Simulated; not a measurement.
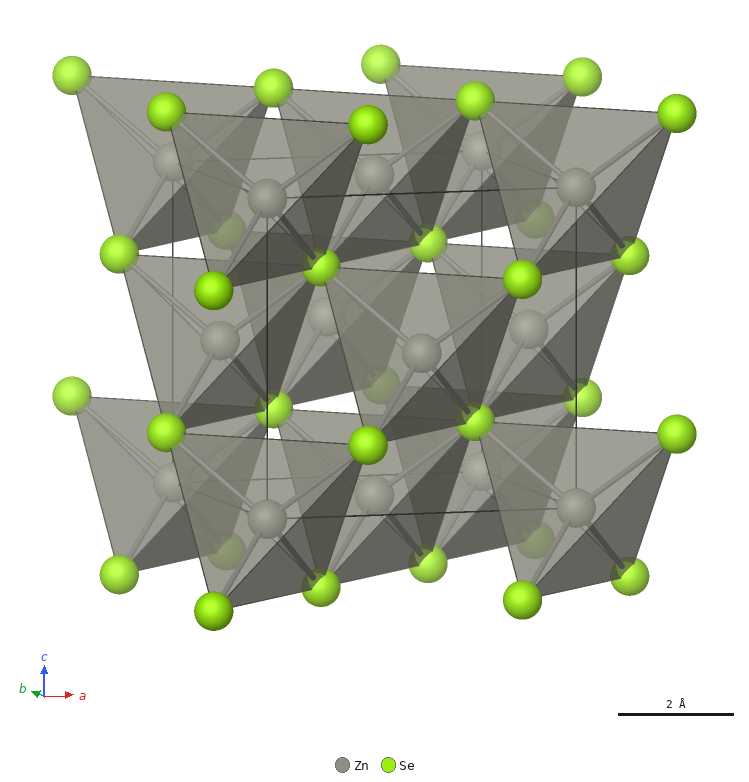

*The starting structure (polyhedral view of the cell 4 times as large as that of the calculation, set on its symmetry axes, seen slightly off an axis; polyhedra are completed across the faces of the cell).*

# Geometry relaxation, with input and output: ZnSe

System: ZnSe (F-43m, 2 atoms in the cell).
Method: DFT, LDA, plane waves, PAW, no spin polarisation.

The structure derives from a Materials Project entry.

The program's output
```
The last accepted step is kept in [file] (removed where the run ends without a failure and the disk answers)
Engine: dft, x86_64-unknown-linux-gnu
Pseudopotentials: kind: paw
Pseudopotential: Zn, paw, valence charge 12, recommended cutoff 420 eV (normal), Zn.paw
Pseudopotential: Se, paw, valence charge 16, recommended cutoff 420 eV (normal), Se.paw
Functional definition: SPW92
  exchange = slater_x
  correlation = pw_c
Crystal: 2 atoms, lattice volume = 45.448 Å³
Basis set: ecut = 420 eV, 893 PW (Γ)
Bands: 18, of which v1, the nominal top of the filled ones, is band 14 counted from 1 (13 counted from 0)
Symmetry: 24 space group operations
Space group: F-43m (ITA 216), of the structure as read, at distance tolerance 3.6e-5 Å
k-points: 10 of 125 (time reversal used)
Non-local potential: Zn, projectors of the file, l = 0: 2, l = 1: 2, l = 2: 3, l = 3: 1
Non-local potential: Se, projectors of the file, l = 0: 2, l = 1: 2, l = 2: 3, l = 3: 1
PAW form: soft (Blöchl's): semilocal exchange-correlation on the pseudo side does not see the compensation charge
PAW frozen core: Zn, regenerated for the run's functional, and the local potential with it (the file was generated under x = pbe(κ = 0.804, μ = 0.2195149727645171), c = pbe(β = 0.06672455060314922))
PAW frozen core: Se, regenerated for the run's functional, and the local potential with it (the file was generated under x = pbe(κ = 0.804, μ = 0.2195149727645171), c = pbe(β = 0.06672455060314922))
PAW one-centre angular grid: Zn, 590 points (default); XC on 64 Gauss nodes
PAW one-centre angular grid: Se, 590 points (default); XC on 64 Gauss nodes
Initial density: superposition of atomic densities (neutral atoms: chi_scale 0, normalization atom), corrected by the library's trained network
Initial wavefunctions: pseudopotential atomic-orbital guess
Functional: x = slater, c = lda
SCF iter   1: F=—  HF=-8630.806463 eV  |F-HF|=—  |Δ(HF+E_count)|=         —  Δρ=5.02e-3  dr2=6.06e-3  ethr=1.77e-3  ⟨swp⟩=6.0  Hψ=924  notcnv=0
preconditioner: auto → none  [insulator: Δε(μ)=1.000 eV  Ē_g=11.868 eV  σ=0.020 eV  W_gap=1.00  n_scr=14 (ndim 8)  ℏωp=23.4 eV  f_vac=0.121  D(μ)=0.00/eV (n_scr^D=0)  ε∞_Penn≈4.9]
SCF iter   2: F=—  HF=-8630.804603 eV  |F-HF|=—  |Δ(HF+E_count)|=   1.86e-3  Δρ=1.92e-3  dr2=8.29e-4  ethr=2.16e-5  ⟨swp⟩=2.0  Hψ=380  notcnv=0
SCF iter   3: F=—  HF=-8630.804506 eV  |F-HF|=—  |Δ(HF+E_count)|=   9.69e-5  Δρ=1.39e-3  dr2=3.91e-4  ethr=2.96e-6  ⟨swp⟩=2.0  Hψ=300  notcnv=0
SCF iter   4: F=—  HF=-8630.804393 eV  |F-HF|=—  |Δ(HF+E_count)|=   1.14e-4  Δρ=2.14e-4  dr2=1.72e-5  ethr=1.40e-6  ⟨swp⟩=2.0  Hψ=260  notcnv=0
SCF iter   5: F=—  HF=-8630.804385 eV  |F-HF|=—  |Δ(HF+E_count)|=   7.67e-6  Δρ=2.02e-5  dr2=2.13e-7  ethr=6.13e-8  ⟨swp⟩=2.0  Hψ=260  notcnv=0
SCF iter   6: F=-8630.804385 eV  HF=-8630.804385 eV  |F-HF|=2.55e-9  |Δ(HF+E_count)|=   5.30e-8  Δρ=3.32e-6  dr2=2.70e-9  ethr=3.57e-10  ⟨swp⟩=4.6  Hψ=679  notcnv=0
SCF 1 converged in 6 iterations: F = -8630.804385 eV  dr2 = 2.70e-9
  greatest PAW one-centre occupation: 1.000 electrons in one spin orbital (limit 2), on the Se atom at site 1 (counted from 0), in its partial waves of l = 2
relax step   1: F+E_penalty+E_count = -8630.80438491 eV  Δ(F+E_penalty+E_count) = +0.000e0 eV  max|allowed force component| = 1.781e-16 eV/Å  Δτ_max = 0.0000 Å  P = -3.226 GPa  Ω = 45.448 Å³  (6 SCF iters, dr2 threshold 1.00e-7 eV, accepted)
Crystal: 2 atoms, lattice volume = 43.716 Å³
Basis set: ecut = 420 eV, 869 PW (Γ)
Initial density: handed on by an earlier stage of this run
Initial wavefunctions: those handed on with the density
iter 1 solved again at ethr=3.26e-6 eV; its pass at ethr=3.10e-3 eV (dr2=9.13e-4 eV) is discarded
SCF iter   1: F=—  HF=-8630.827486 eV  |F-HF|=—  |Δ(HF+E_count)|=         —  Δρ=1.37e-3  dr2=9.18e-4  ethr=3.26e-6  ⟨swp⟩=2.3  Hψ=1169  notcnv=0
preconditioner: auto → none  [insulator: Δε(μ)=1.189 eV  Ē_g=12.101 eV  σ=0.020 eV  W_gap=1.00  n_scr=14 (ndim 8)  ℏωp=23.8 eV  f_vac=0.090  D(μ)=0.00/eV (n_scr^D=0)  ε∞_Penn≈4.9]
SCF iter   2: F=—  HF=-8630.827217 eV  |F-HF|=—  |Δ(HF+E_count)|=   2.69e-4  Δρ=8.30e-4  dr2=1.78e-4  ethr=3.26e-6  ⟨swp⟩=2.6  Hψ=289  notcnv=0
SCF iter   3: F=—  HF=-8630.827220 eV  |F-HF|=—  |Δ(HF+E_count)|=   3.82e-6  Δρ=5.10e-4  dr2=8.26e-5  ethr=6.36e-7  ⟨swp⟩=2.0  Hψ=260  notcnv=0
SCF iter   4: F=—  HF=-8630.827171 eV  |F-HF|=—  |Δ(HF+E_count)|=   4.96e-5  Δρ=8.20e-5  dr2=1.67e-6  ethr=2.95e-7  ⟨swp⟩=2.0  Hψ=260  notcnv=0
SCF iter   5: F=-8630.827171 eV  HF=-8630.827171 eV  |F-HF|=1.36e-8  |Δ(HF+E_count)|=   1.35e-7  Δρ=8.73e-6  dr2=1.72e-8  ethr=7.14e-10  ⟨swp⟩=3.2  Hψ=741  notcnv=0
SCF 2 converged in 5 iterations: F = -8630.827171 eV  dr2 = 1.72e-8
relax step   2: F+E_penalty+E_count = -8630.82717065 eV  Δ(F+E_penalty+E_count) = -2.279e-2 eV  max|allowed force component| = 4.221e-17 eV/Å  Δτ_max = 0.0000 Å  P = -0.814 GPa  Ω = 43.716 Å³  energy of the carried Pulay correction = +4.668e-4 eV  (5 SCF iters, dr2 threshold 2.00e-7 eV, accepted)
Crystal: 2 atoms, lattice volume = 43.161 Å³
iter 1 solved again at ethr=4.35e-7 eV; its pass at ethr=3.10e-3 eV (dr2=1.22e-4 eV) is discarded
SCF iter   1: F=—  HF=-8630.828649 eV  |F-HF|=—  |Δ(HF+E_count)|=         —  Δρ=4.76e-4  dr2=1.02e-4  ethr=4.35e-7  ⟨swp⟩=2.7  Hψ=1095  notcnv=0
preconditioner: auto → none  [insulator: Δε(μ)=1.242 eV  Ē_g=12.158 eV  σ=0.020 eV  W_gap=1.00  n_scr=14 (ndim 8)  ℏωp=24.0 eV  f_vac=0.090  D(μ)=0.00/eV (n_scr^D=0)  ε∞_Penn≈4.9]
SCF iter   2: F=—  HF=-8630.828620 eV  |F-HF|=—  |Δ(HF+E_count)|=   2.89e-5  Δρ=2.71e-4  dr2=1.96e-5  ethr=3.63e-7  ⟨swp⟩=2.0  Hψ=262  notcnv=0
SCF iter   3: F=—  HF=-8630.828620 eV  |F-HF|=—  |Δ(HF+E_count)|=   2.37e-7  Δρ=1.61e-4  dr2=7.58e-6  ethr=7.00e-8  ⟨swp⟩=2.0  Hψ=260  notcnv=0
SCF iter   4: F=-8630.828615 eV  HF=-8630.828615 eV  |F-HF|=8.54e-8  |Δ(HF+E_count)|=   4.56e-6  Δρ=2.71e-5  dr2=1.90e-7  ethr=7.14e-10  ⟨swp⟩=4.0  Hψ=836  notcnv=0
SCF 3 converged in 4 iterations: F = -8630.828615 eV  dr2 = 1.90e-7
relax step   3: F+E_penalty+E_count = -8630.82861498 eV  Δ(F+E_penalty+E_count) = -1.444e-3 eV  max|allowed force component| = 4.799e-17 eV/Å  Δτ_max = 0.0000 Å  P = +0.080 GPa  Ω = 43.161 Å³  energy of the carried Pulay correction = +6.203e-4 eV  (4 SCF iters, dr2 threshold 2.00e-7 eV, accepted)
Crystal: 2 atoms, lattice volume = 43.210 Å³
iter 1 solved again at ethr=3.96e-9 eV; its pass at ethr=3.10e-3 eV (dr2=1.11e-6 eV) is discarded
SCF iter   1: F=—  HF=-8630.828614 eV  |F-HF|=—  |Δ(HF+E_count)|=         —  Δρ=4.17e-5  dr2=1.08e-6  ethr=3.96e-9  ⟨swp⟩=2.6  Hψ=1031  notcnv=0
preconditioner: auto → none  [insulator: Δε(μ)=1.237 eV  Ē_g=12.146 eV  σ=0.020 eV  W_gap=1.00  n_scr=14 (ndim 8)  ℏωp=24.0 eV  f_vac=0.094  D(μ)=0.00/eV (n_scr^D=0)  ε∞_Penn≈4.9]
SCF iter   2: F=—  HF=-8630.828613 eV  |F-HF|=—  |Δ(HF+E_count)|=   3.64e-7  Δρ=2.52e-5  dr2=1.64e-7  ethr=3.84e-9  ⟨swp⟩=2.0  Hψ=258  notcnv=0
SCF iter   3: F=—  HF=-8630.828613 eV  |F-HF|=—  |Δ(HF+E_count)|=   5.13e-8  Δρ=1.07e-5  dr2=4.88e-8  ethr=5.86e-10  ⟨swp⟩=2.0  Hψ=260  notcnv=0
SCF iter   4: F=-8630.828613 eV  HF=-8630.828613 eV  |F-HF|=2.80e-10  |Δ(HF+E_count)|=   2.44e-8  Δρ=1.73e-6  dr2=7.12e-10  ethr=5.64e-11  ⟨swp⟩=4.5  Hψ=645  notcnv=0
SCF 4 converged in 4 iterations: F = -8630.828613 eV  dr2 = 7.12e-10
relax step   4: F+E_penalty+E_count = -8630.82861340 eV  Δ(F+E_penalty+E_count) = +1.577e-6 eV  max|allowed force component| = 4.221e-17 eV/Å  Δτ_max = 0.0000 Å  P = -0.001 GPa  Ω = 43.210 Å³  energy of the carried Pulay correction = +6.067e-4 eV  (4 SCF iters, dr2 threshold 1.58e-8 eV, accepted)
Initial wavefunctions: pseudopotential atomic-orbital guess (no wavefunctions were taken with the density)
iter 1 solved again at ethr=5.11e-8 eV; its pass at ethr=3.10e-3 eV (dr2=1.43e-5 eV) is discarded
SCF iter   1: F=—  HF=-8630.828001 eV  |F-HF|=—  |Δ(HF+E_count)|=         —  Δρ=5.64e-5  dr2=2.57e-7  ethr=5.11e-8  ⟨swp⟩=3.4  Hψ=1426  notcnv=0
preconditioner: auto → none  [insulator: Δε(μ)=1.237 eV  Ē_g=12.147 eV  σ=0.020 eV  W_gap=1.00  n_scr=14 (ndim 8)  ℏωp=24.0 eV  f_vac=0.095  D(μ)=0.00/eV (n_scr^D=0)  ε∞_Penn≈4.9]
SCF iter   2: F=—  HF=-8630.828001 eV  |F-HF|=—  |Δ(HF+E_count)|=   1.20e-7  Δρ=5.41e-5  dr2=5.23e-7  ethr=9.19e-10  ⟨swp⟩=2.1  Hψ=325  notcnv=0
SCF iter   3: F=—  HF=-8630.828001 eV  |F-HF|=—  |Δ(HF+E_count)|=   4.62e-8  Δρ=1.82e-5  dr2=8.79e-8  ethr=9.19e-10  ⟨swp⟩=2.0  Hψ=260  notcnv=0
SCF iter   4: F=—  HF=-8630.828001 eV  |F-HF|=—  |Δ(HF+E_count)|=   7.35e-8  Δρ=4.79e-6  dr2=5.02e-9  ethr=3.14e-10  ⟨swp⟩=2.0  Hψ=260  notcnv=0
SCF iter   5: F=—  HF=-8630.828001 eV  |F-HF|=—  |Δ(HF+E_count)|=  6.80e-10  Δρ=1.15e-6  dr2=1.46e-10  ethr=1.79e-11  ⟨swp⟩=2.0  Hψ=265  notcnv=0
SCF iter   6: F=-8630.828001 eV  HF=-8630.828001 eV  |F-HF|=1.82e-12  |Δ(HF+E_count)|=  6.37e-11  Δρ=1.98e-7  dr2=3.17e-12  ethr=1.00e-12  ⟨swp⟩=4.7  Hψ=914  notcnv=0
SCF 5 converged in 6 iterations: F = -8630.828001 eV  dr2 = 3.17e-12
relax step   5: F+E_penalty+E_count = -8630.82800136 eV  Δ(F+E_penalty+E_count) = +6.120e-4 eV  max|allowed force component| = 2.371e-17 eV/Å  Δτ_max = 0.0000 Å  P = -0.002 GPa  Ω = 43.210 Å³  stress off target by 1.77e-3 GPa  SCF on the basis re-selected at this cell (its energy is not comparable with the rows above)  (6 SCF iters)
```

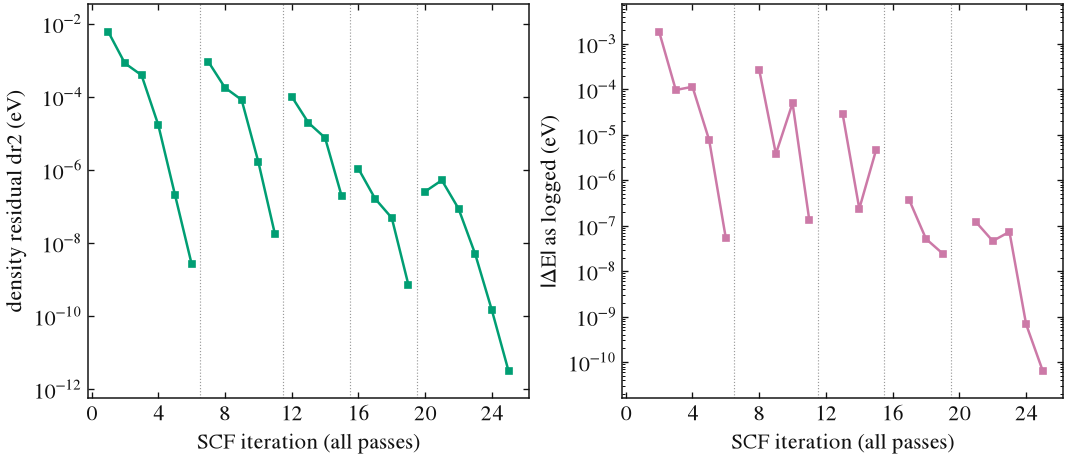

*Convergence of the self-consistent field: density residual dr2 and size of the energy change against the SCF iteration. The dotted lines part the SCF passes of the relaxation: geometry steps, rejected trials and re-solves on a re-selected basis.*

The 5 passes take 4 to 6 iterations each, 25 in all.

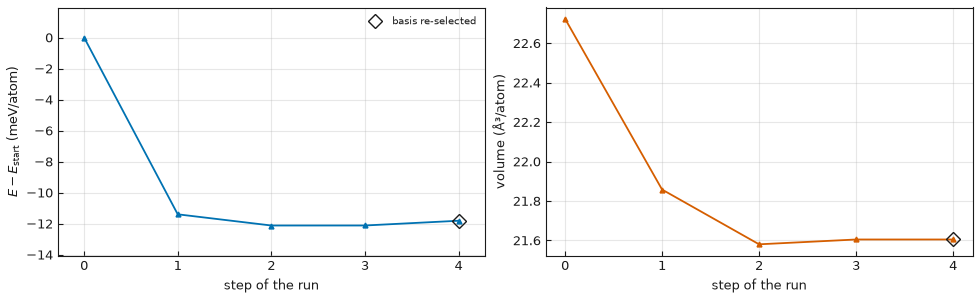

*Progress of the relaxation, step by step (the first geometry is step 0 here and step 1 in the log).*

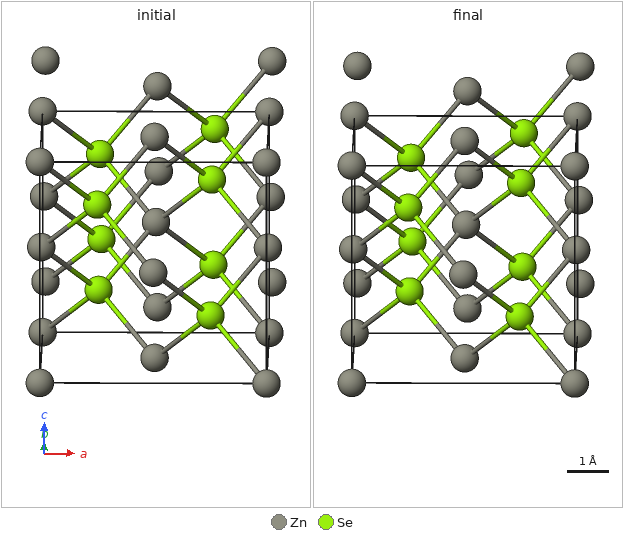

*Before (left) and after (right) the relaxation, at one scale (ball-and-stick view of the cell 4 times as large as that of the calculation, set on its symmetry axes, repeated 1 × 2 × 1, seen at an oblique angle).*

The energy falls by 12.1 meV per atom in 3 geometry steps. All forces vanish by symmetry, so only the cell relaxes. The pressure goes from −3.23 to 0.00 GPa. No atom moves by more than 0.005 Å relative to the cell. Cell: a = b = c 5.665 → 5.570 Å (−1.7 %). Volume −4.9 %. Among the contacts that change: Zn1–Se2 2.453 → 2.412 Å. The space group stays F-43m (No. 216). A last SCF at the same geometry on a re-selected plane-wave basis shifts the energy by +0.3 meV per atom. (Atoms are counted from 1 in the order of the input.)

```
basis re-selected at this cell: Δ(F+E_penalty+E_count) = +6.120e-4 eV, ΔP = -0.000 GPa vs the last step (what re-selecting the basis moved, of the pressure what is left beyond the Pulay correction that the steps carried, after the strain that the cell walked since its last selection, with what the two solves' SCF thresholds leave and, on support functions, any second-order correction that the steps lacked; it is no measure of the basis error at this ecutwfc). This SCF's stress stands 1.77e-3 GPa from its target on what of the cell is left free (relax.cell.stress_tol is 5.00e-2 GPa) and its largest allowed force component is 2.37e-17 eV/Å (relax.f_tol is 5.00e-3 eV/Å): within both
SCF converged after 6 iterations
Free energy (F): -8630.828001 eV
Harris-Foulkes:  -8630.828001 eV  (|F-HF|=1.82e-12)
Internal energy: -8630.828001 eV  (E = F + TS)
E sigma→0 (E₀):  -8630.828001 eV
Fermi energy:    7.815660 eV
--- Per-component energies (eV) ---
  E_band       = -377.624909
  E_kinetic    = 252.207594
  E_local      = -4325.650913  (includes V_loc(G=0)·N_el)
  E_nonlocal   = 27.381817
  E_hartree    = 2002.662322
  E_xc         = -239.775101
  E_vxc        = -152.880984  (∫ρ·V_xc dr)
  E_paw        = -3582.969873  (= ΣΔE_a)
  E_vpaw       = -184.006084  (= ΣTr[D̂ρ^β])
  E_aug_tail   = -0.000955  (compensation charges beyond the density's cutoff)
  E_ewald      = -2768.457396
  E_core_change = 3.774504  (= ΣΔE_core)
  E_smearing   = -0.000000  (= −TS)
  E_closure    = 0.000000  (closes the sum)
  Σ components = -8630.828001   (vs F -8630.828001, Δ=0.00e0)
--- Forces (eV/Å), atoms counted from 1 ---
  atom   1  Zn     0.00000000    -0.00000000    -0.00000000
  atom   2  Se     0.00000000     0.00000000     0.00000000
  max |Σ_I F_I| component: 3.01e-17 eV/Å
--- Stress (GPa, compression-positive) ---
       -0.001770       0.000000       0.000000
       -0.000000      -0.001770       0.000000
        0.000000       0.000000      -0.001770
  P = ⅓ Tr σ = -0.0018 GPa (-0.018 kbar)
--- Band table (eV; the first three rows and the last of 10) ---
  k-point 0: bands = ["-39.9503", "-39.9503", "-39.9503", "-39.9448", "-39.9448", "-6.4683", "0.3271", "0.3271", "0.3271", "0.7342", "0.7342", "7.1971", "7.1971", "7.1971", "8.4338", "12.8874", "12.8874", "12.8874"]
  k-point 1: bands = ["-39.9503", "-39.9503", "-39.9503", "-39.9448", "-39.9448", "-6.1974", "0.3497", "0.3670", "0.3670", "0.7322", "0.7322", "4.6603", "6.8188", "6.8188", "9.8407", "13.2291", "13.4346", "13.4346"]
  k-point 2: bands = ["-39.9503", "-39.9501", "-39.9501", "-39.9448", "-39.9448", "-5.6846", "0.4168", "0.4168", "0.6539", "0.7489", "0.7489", "2.1476", "6.3199", "6.3199", "9.6954", "13.5328", "13.5328", "15.3976"]
  k-point 9: bands = ["-39.9503", "-39.9501", "-39.9499", "-39.9448", "-39.9447", "-5.3634", "0.4386", "0.5150", "0.6513", "0.7426", "0.9509", "2.3341", "4.1087", "4.9477", "12.1773", "12.4173", "13.6611", "16.6251"]
--- Relaxed structure (4 steps of the walk, 4 accepted, 1 SCFs on fresh bases) ---
  F+E_penalty+E_count = -8630.82800136 eV   max|allowed force component| = 2.371e-17 eV/Å   (the final SCF, on the basis selected at the relaxed cell)
  cell:  # Å, volume = 43.2098 Å³
    - [3.286514961217655e-33, 2.7851639855400694, 2.7851639855400694]
    - [2.7851639855400694, 2.3820864253786882e-33, 2.7851639855400694]
    - [2.7851639855400694, 2.7851639855400694, 2.6113781668589902e-33]
  atoms:
    - { symbol: Zn, position: [-5.11381887500261e-34, 4.915499029434641e-34, 5.510458566138546e-34] }
    - { symbol: Se, position: [0.25, 0.25, 0.25] }
```

Trajectory as extended XYZ (Å, eV, eV/Å), 5 frames, from step=1 to step=5
```
2
Lattice="0.0000 2.8324 2.8324 2.8324 0.0000 2.8324 2.8324 2.8324 0.0000" Properties=species:S:1:pos:R:3:forces:R:3 step=1 energy=-8630.80438 pressure_GPa=-3.23
Zn    0.0000    0.0000    0.0000    0.0000   0.0000   0.0000
Se    1.4162    1.4162    1.4162    0.0000   0.0000   0.0000
2
Lattice="0.0000 2.7960 2.7960 2.7960 0.0000 2.7960 2.7960 2.7960 0.0000" Properties=species:S:1:pos:R:3:forces:R:3 step=2 energy=-8630.82717 pressure_GPa=-0.81
Zn    0.0000    0.0000    0.0000    0.0000   0.0000   0.0000
Se    1.3980    1.3980    1.3980    0.0000   0.0000   0.0000
2
Lattice="0.0000 2.7841 2.7841 2.7841 0.0000 2.7841 2.7841 2.7841 0.0000" Properties=species:S:1:pos:R:3:forces:R:3 step=3 energy=-8630.82862 pressure_GPa=0.08
Zn    0.0000    0.0000    0.0000    0.0000   0.0000   0.0000
Se    1.3921    1.3921    1.3921    0.0000   0.0000   0.0000
2
Lattice="0.0000 2.7852 2.7852 2.7852 0.0000 2.7852 2.7852 2.7852 0.0000" Properties=species:S:1:pos:R:3:forces:R:3 step=4 energy=-8630.82861 pressure_GPa=-0.00
Zn    0.0000    0.0000    0.0000    0.0000   0.0000   0.0000
Se    1.3926    1.3926    1.3926    0.0000   0.0000   0.0000
2
Lattice="0.0000 2.7852 2.7852 2.7852 0.0000 2.7852 2.7852 2.7852 0.0000" Properties=species:S:1:pos:R:3:forces:R:3 step=5 energy=-8630.82800 pressure_GPa=-0.00
Zn    0.0000    0.0000    0.0000    0.0000   0.0000   0.0000
Se    1.3926    1.3926    1.3926    0.0000   0.0000   0.0000
```

This output came from the following input.

Input file
```yaml
crystal:
  lattice:
    - [0.0, 2.83244254, 2.83244254]
    - [2.83244254, 0.0, 2.83244254]
    - [2.83244254, 2.83244254, 0.0]
  atoms:
    - { symbol: Zn, position: [0.0, 0.0, 0.0] }
    - { symbol: Se, position: [0.25, 0.25, 0.25] }
basis:
  ecutwfc: 420
kpoints:
  mp_grid: { grid: [5, 5, 5] }
hamiltonian:
  xc: lda
scf:
  occupations: { method: gaussian, width: 0.02 }
output:
  forces: true
  eigenvalues: true
  stress: true
relax:
  adjacent_minimum: "off"
  f_tol: 0.005
  max_steps: 80
  cell: { stress_tol: 0.05 }
```

Launch command:
```bash
dft run input.yaml --threads 4 --pin off --max-ram 8192MiB --backend cpu --events-out ev --progress --plain --runs-dir out
```

Summary

| quantity | value |
| --- | --- |
| outcome | converged |
| space group (tolerance 0.01 Å) | F-43m (216) |
| electrons treated | 28 |
| free energy | −8630.8280 eV |
| Fermi energy | 7.816 eV |
| gap on the k-point mesh | 1.24 eV |
| pressure | 0.00 GPa |
| final volume | 43.21 Å³ |
| largest force (length of the vector) at the end | under 0.001 eV/Å |
| final cell | a = 3.939 Å, b = 3.939 Å, c = 3.939 Å, α = 60.00°, β = 60.00°, γ = 60.00° |
| hardware | 4 threads of Intel Xeon @ 2.70GHz, 189 GiB of memory available, shared host |
| wall time | 3.2 s (CPU time 8.9 s) |
| peak memory | 0.35 GiB |

Settings chosen away from the usual ones: kpoints.mp_grid.grid set to [5, 5, 5] (from [8, 8, 8]). These settings are looser than, or depart from, a standard set-up, so the numbers are not reference values for this system.
